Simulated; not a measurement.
# Run report: AlFe, single-point calculation

System: AlFe (Pm-3m, 2 atoms in the cell).
Method: DFT, PBE, PAW, plane waves, scalar-relativistic, no spin polarisation.

The structure derives from an entry of the Crystallography Open Database. It belongs to a series of runs on one base structure; here: Broyden, beta 0.7, preconditioner ldos.

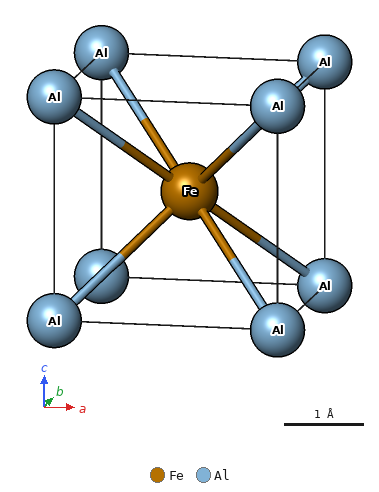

Fig. 1: The input geometry (ball-and-stick view of the cell of the calculation, seen slightly off an axis).

**Input file**
```yaml
crystal:
  lattice:
    - [2.91, 0.0, 0.0]
    - [0.0, 2.91, 0.0]
    - [0.0, 0.0, 2.91]
  atoms:
    - { symbol: Fe, position: [0.5, 0.5, 0.5] }
    - { symbol: Al, position: [0.0, 0.0, 0.0] }
hamiltonian:
  xc: pbe
  pseudopotentials: { kind: paw }
basis:
  ecutwfc: 420
kpoints:
  mp_grid: { grid: [8, 8, 8] }
scf:
  occupations: { method: fermi_dirac, width: 0.1 }
  lower_state_search: "off"
  algorithm: density_mixing
  max_iter: 70
  mixing: { algorithm: broyden, beta: 0.7, preconditioner: ldos }
output:
  forces: true
  stress: true
```

Hardware: 2 threads of Arm Neoverse V2, 24 GiB of memory available, shared host.

Launch command:
```bash
dft run input.yaml --threads 2 --pin off --max-ram 5120MiB --backend cpu --events-out ev --progress --plain --runs-dir out
```

**Output**
```
Engine: dft, aarch64-unknown-linux-gnu
Pseudopotentials: kind: paw
Pseudopotential: Fe, paw, valence charge 16, recommended cutoff 420 eV (normal), Fe.paw
Pseudopotential: Al, paw, valence charge 3, recommended cutoff 420 eV (normal), Al.paw
Functional definition: PBE
  parameter kappa = 0.804
  parameter beta = 0.06672455060314922
  exchange = pbe_x(kappa = kappa, mu = beta*pi^2/3)
  correlation = pbe_c(beta = beta)
Crystal: 2 atoms, lattice volume = 24.642 Å³
Basis set: ecut = 420 eV, 461 PW (Γ), exchange–correlation on 40×40×40 points (8 copies of the dense FFT grid, shifted against one another)
Bands: 14, of which v1, the nominal top of the filled ones, is band 10 counted from 1 (9 counted from 0)
Symmetry: 48 space group operations
Space group: Pm-3m (ITA 221), of the structure as read, at distance tolerance 2.9e-5 Å
k-points: 35 of 512
Non-local potential: Fe, projectors of the file, l = 0: 3, l = 1: 2, l = 2: 3, l = 3: 1
Non-local potential: Al, projectors of the file, l = 0: 2, l = 1: 2, l = 2: 1
PAW form: soft (Blöchl's): semilocal exchange-correlation on the pseudo side does not see the compensation charge
PAW one-centre angular grid: Fe, 590 points (default); XC on 64 Gauss nodes
PAW one-centre angular grid: Al, 110 points (default); XC on 64 Gauss nodes
Initial density: superposition of atomic densities (neutral atoms: chi_scale 0, normalization atom), corrected by the library's trained network
Initial wavefunctions: pseudopotential atomic-orbital guess
Functional: x = pbe(κ = 0.804, μ = 0.2195149727645171), c = pbe(β = 0.06672455060314922)
SCF iter   1: F=—  HF=-5018.601681 eV  |F-HF|=—  |Δ(HF+E_count)|=         —  Δρ=2.78e-3  dr2=1.32e-3  ethr=1.77e-3  ⟨swp⟩=4.5  Hψ=2297  notcnv=0
SCF iter   2: F=—  HF=-5018.601619 eV  |F-HF|=—  |Δ(HF+E_count)|=   6.19e-5  Δρ=1.34e-3  dr2=2.44e-4  ethr=6.96e-6  ⟨swp⟩=2.2  Hψ=960  notcnv=0  κ⁻¹=1.0e0(r=1)
SCF iter   3: F=—  HF=-5018.601599 eV  |F-HF|=—  |Δ(HF+E_count)|=   2.05e-5  Δρ=6.05e-4  dr2=7.07e-5  ethr=1.29e-6  ⟨swp⟩=2.6  Hψ=800  notcnv=0  κ⁻¹=3.4e-3(r=2)
SCF iter   4: F=—  HF=-5018.601595 eV  |F-HF|=—  |Δ(HF+E_count)|=   3.70e-6  Δρ=1.95e-4  dr2=7.99e-6  ethr=3.72e-7  ⟨swp⟩=1.0  Hψ=492  notcnv=0  κ⁻¹=1.8e-4(r=3)
SCF iter   5: F=—  HF=-5018.601595 eV  |F-HF|=—  |Δ(HF+E_count)|=   6.31e-7  Δρ=8.59e-5  dr2=1.41e-6  ethr=4.20e-8  ⟨swp⟩=2.1  Hψ=599  notcnv=0  κ⁻¹=4.1e-6(r=4)
SCF iter   6: F=-5018.601594 eV  HF=-5018.601594 eV  |F-HF|=6.22e-9  |Δ(HF+E_count)|=   1.68e-7  Δρ=6.53e-6  dr2=7.93e-9  ethr=5.26e-10  ⟨swp⟩=3.1  Hψ=1784  notcnv=0
SCF 1 converged in 6 iterations: F = -5018.601594 eV  dr2 = 7.93e-9
  greatest PAW one-centre occupation: 1.000 electrons in one spin orbital (limit 2), on the Fe atom at site 0 (counted from 0), in its partial waves of l = 0
```

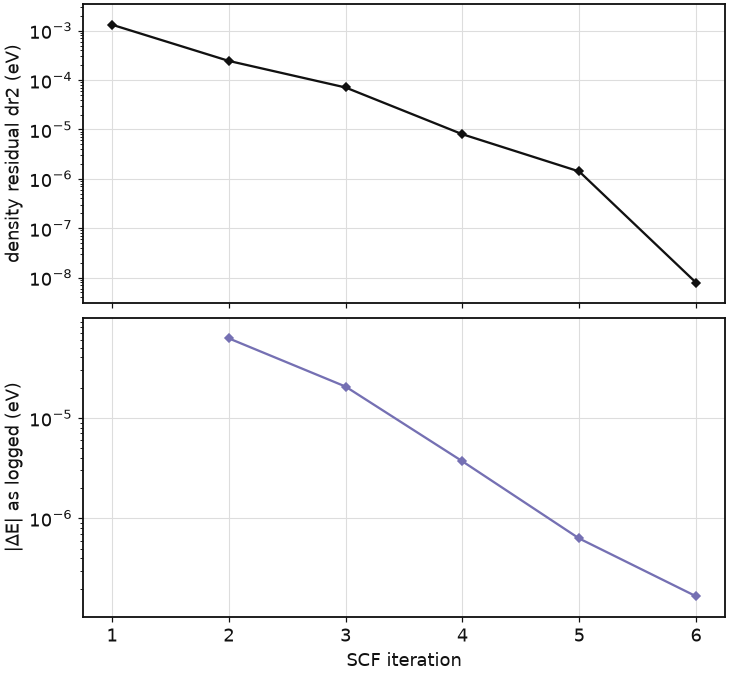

Fig. 2: Convergence of the self-consistent field: density residual dr2 and size of the energy change against the SCF iteration. The residual falls at every step.

```
SCF converged after 6 iterations
Stability not checked: this state was not tested for a lower state beside it, because the mixer in use, unlike msr1, does not test its closes by its own steps (another_mixer; see scf.mixing.algorithm and scf.lower_state_search)
Free energy (F): -5018.601594 eV
Harris-Foulkes:  -5018.601594 eV  (|F-HF|=6.22e-9)
Internal energy: -5018.494166 eV  (E = F + TS)
E sigma→0 (E₀):  -5018.547880 eV
Entropy (-TS):   -0.107429 eV (-53.714 meV/atom)
Fermi energy:    13.369138 eV
--- Per-component energies (eV) ---
  E_band       = -257.722619
  E_kinetic    = 380.193595
  E_local      = -2784.594336  (includes V_loc(G=0)·N_el)
  E_nonlocal   = 226.581872
  E_hartree    = 1202.811359
  E_xc         = -159.276476
  E_vxc        = -182.950043  (∫ρ·V_xc dr)
  E_paw        = -1833.449860  (= ΣΔE_a)
  E_vpaw       = -302.571002  (= ΣTr[D̂ρ^β])
  E_aug_tail   = 0.000784  (compensation charges beyond the density's cutoff)
  E_ewald      = -2050.761102
  E_smearing   = -0.107429  (= −TS)
  E_closure    = -0.000000  (closes the sum)
  Σ components = -5018.601594   (vs F -5018.601594, Δ=0.00e0)
--- Forces (eV/Å), atoms counted from 1 ---
  atom   1  Fe     0.00000000    -0.00000000     0.00000000
  atom   2  Al    -0.00000000     0.00000000     0.00000000
  max |Σ_I F_I| component: 8.80e-29 eV/Å
--- Stress (GPa, compression-positive) ---
       -6.448217       0.000000       0.000000
       -0.000000      -6.448217       0.000000
        0.000000       0.000000      -6.448217
  P = ⅓ Tr σ = -6.4482 GPa (-64.482 kbar)
```

**Summary**

```tsv
quantity	value
outcome	converged
space group (tolerance 0.01 Å)	Pm-3m (221)
electrons treated	19
free energy	−5018.6016 eV
Fermi energy	13.369 eV
pressure	−6.45 GPa
largest force (length of the vector)	under 0.001 eV/Å
wall time	0.52 s (CPU time 0.87 s)
peak memory	0.26 GiB
```

**Notes**

The run has no spin polarisation, so a magnetic state may lie lower. The cell is under a tension of 6.4 GPa at this level, so it is not at its equilibrium volume.
